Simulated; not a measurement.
# A series of single points on Ta

System: Ta (Fm-3m, 1 atom in the cell).
Method: Kohn-Sham DFT of a periodic cell, LDA, built-in PAW, no spin polarisation.

The 5 runs differ only in the geometry, by an even scaling of the cell at fixed fractional positions. The structure derives from an entry of the Crystallography Open Database.

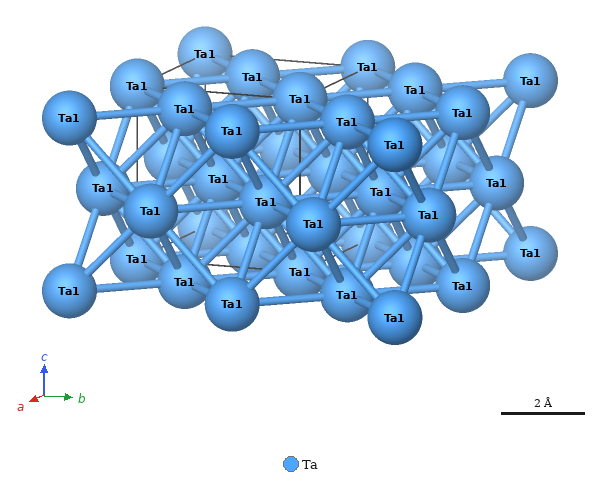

Figure 1. The structure of run 3 (ball-and-stick view of the cell 4 times as large as that of the calculation, set on its symmetry axes, repeated 2 × 2 × 1, seen slightly off an axis; atoms are numbered from 1 in the order of the input).

## Input of run 3
```yaml
crystal:
  lattice:
    - [0.0, 2.1239739172, 2.1239739172]
    - [2.1239739172, 0.0, 2.1239739172]
    - [2.1239739172, 2.1239739172, 0.0]
  atoms:
    - { symbol: Ta, position: [0.0, 0.0, 0.0] }
hamiltonian:
  xc: lda
  pseudopotentials: { kind: paw }
kpoints:
  mp_grid: { grid: [11, 11, 11] }
scf:
  occupations: { method: fermi_dirac, width: 0.05 }
output:
  forces: true
  stress: true
  eigenvalues: true
```

Command:
```bash
dft run input.yaml --threads 2 --pin off --max-ram 5632MiB --backend cpu --events-out ev --progress --plain --runs-dir out
```

Lattice vectors (Å) and fractional positions of run 3:
```
   0.000000    2.123974    2.123974
   2.123974    0.000000    2.123974
   2.123974    2.123974    0.000000
Ta  0.000000  0.000000  0.000000
```

Run 4 differs from it as follows:
```diff
-    - [0.0, 2.1239739172, 2.1239739172]
-    - [2.1239739172, 0.0, 2.1239739172]
-    - [2.1239739172, 2.1239739172, 0.0]
+    - [0.0, 2.1377663421, 2.1377663421]
+    - [2.1377663421, 0.0, 2.1377663421]
+    - [2.1377663421, 2.1377663421, 0.0]
```

## Results, with one run withheld

```tsv
run	volume per atom (Å³)	free energy per atom, from the lowest run given (meV)	pressure (GPa)
1	18.036	0.00	−3.02
2	18.788	32.15	−10.45
3	19.164	60.51	−13.68
4	19.539	?	?
5	19.915	138.19	−19.26
```

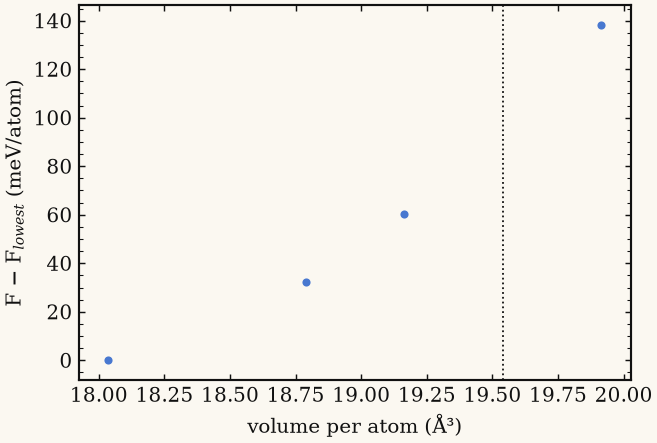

Figure 2. Free energy per atom of the runs given; the dotted line marks run 4.

Estimate the energy of run 4 from the others.

A quadratic polynomial in V^(−2/3) (the Birch–Murnaghan form), fitted to the 4 runs given, misses them by at most 0.05 meV per atom. With x = V^(−2/3) − 0.14066 Å⁻², it reads F = 43.872 − 15097 x + 1.2332e+06 x² (meV per atom). At run 4 it gives 96.09 meV per atom, and the run itself gives 96.07. The slope of the fit gives a pressure −dF/dV of −16.60 GPa there, and the run prints −16.61 GPa. The fit has no minimum inside this range.

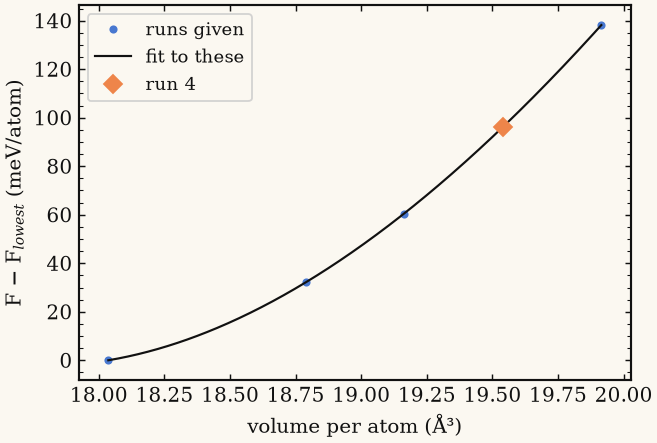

Figure 3. The fit and the withheld run.

## Output, shortened to warnings, some set-up lines, iterations and results (run 4)
```
Basis set: ecut = 420 eV, 387 PW (Γ)
Symmetry: 48 space group operations
k-points: 56 of 1331
Initial density: superposition of atomic densities (neutral atoms: chi_scale 0, normalization atom), corrected by the library's trained network
[...]
SCF iter   1: F=—  HF=-9682.216941 eV  |F-HF|=—  |Δ(HF+E_count)|=         —  Δρ=3.60e-3  dr2=1.24e-3  ethr=1.77e-3  ⟨swp⟩=5.9  Hψ=3553  notcnv=0
SCF iter   2: F=—  HF=-9682.216934 eV  |F-HF|=—  |Δ(HF+E_count)|=   6.81e-6  Δρ=2.14e-3  dr2=4.38e-4  ethr=9.53e-6  ⟨swp⟩=2.1  Hψ=1228  notcnv=0
SCF iter   3: F=—  HF=-9682.216971 eV  |F-HF|=—  |Δ(HF+E_count)|=   3.63e-5  Δρ=3.92e-4  dr2=1.40e-5  ethr=3.37e-6  ⟨swp⟩=2.2  Hψ=773  notcnv=0
SCF iter   4: F=—  HF=-9682.216965 eV  |F-HF|=—  |Δ(HF+E_count)|=   5.40e-6  Δρ=1.90e-4  dr2=2.57e-6  ethr=1.08e-7  ⟨swp⟩=1.1  Hψ=638  notcnv=0
SCF iter   5: F=-9682.216964 eV  HF=-9682.216964 eV  |F-HF|=6.02e-8  |Δ(HF+E_count)|=   9.66e-7  Δρ=2.95e-5  dr2=9.61e-8  ethr=1.98e-8  ⟨swp⟩=2.6  Hψ=936  notcnv=0
SCF iter   6: F=-9682.216964 eV  HF=-9682.216964 eV  |F-HF|=1.15e-8  |Δ(HF+E_count)|=   3.19e-8  Δρ=1.66e-5  dr2=2.09e-8  ethr=7.39e-10  ⟨swp⟩=2.9  Hψ=2026  notcnv=0
SCF 1 converged in 6 iterations: F = -9682.216964 eV  dr2 = 2.09e-8
SCF converged after 6 iterations
Free energy (F): -9682.216964 eV
Harris-Foulkes:  -9682.216964 eV  (|F-HF|=1.15e-8)
Internal energy: -9682.204742 eV  (E = F + TS)
E sigma→0 (E₀):  -9682.210853 eV
Entropy (-TS):   -0.012223 eV (-12.223 meV/atom)
Fermi energy:    17.005482 eV
--- Per-component energies (eV) ---
  E_band       = -130.105050
  E_kinetic    = 363.485306
  E_local      = -600.063042  (includes V_loc(G=0)·N_el)
  E_nonlocal   = 19.452628
  E_hartree    = 203.415051
  E_xc         = -215.683670
  E_vxc        = -202.599555  (∫ρ·V_xc dr)
  E_paw        = -8148.268229  (= ΣΔE_a)
  E_vpaw       = -117.212200  (= ΣTr[D̂ρ^β])
  E_aug_tail   = 0.000129  (compensation charges beyond the density's cutoff)
  E_ewald      = -1304.801819
  E_core_change = 0.258903  (= ΣΔE_core)
  E_smearing   = -0.012223  (= −TS)
  E_closure    = 0.000000  (closes the sum)
  Σ components = -9682.216964   (vs F -9682.216964, Δ=0.00e0)
--- Forces (eV/Å), atoms counted from 1 ---
  atom   1  Ta    -0.00000000     0.00000000     0.00000000
  max |Σ_I F_I| component: 7.89e-31 eV/Å
--- Stress (GPa, compression-positive) ---
      -16.606360      -0.000000       0.000000
       -0.000000     -16.606360      -0.000000
       -0.000000       0.000000     -16.606360
  P = ⅓ Tr σ = -16.6064 GPa (-166.064 kbar)
```

Notes: Spin–orbit coupling is left out, which matters for Ta.

Cost: 5 timed runs behind this (LDA single point) took 0.48 to 0.53 s of wall time each (median 0.49 s), on 2 threads of AMD EPYC 7B13 (Zen 3). The hosts were shared, and the program was a development build.
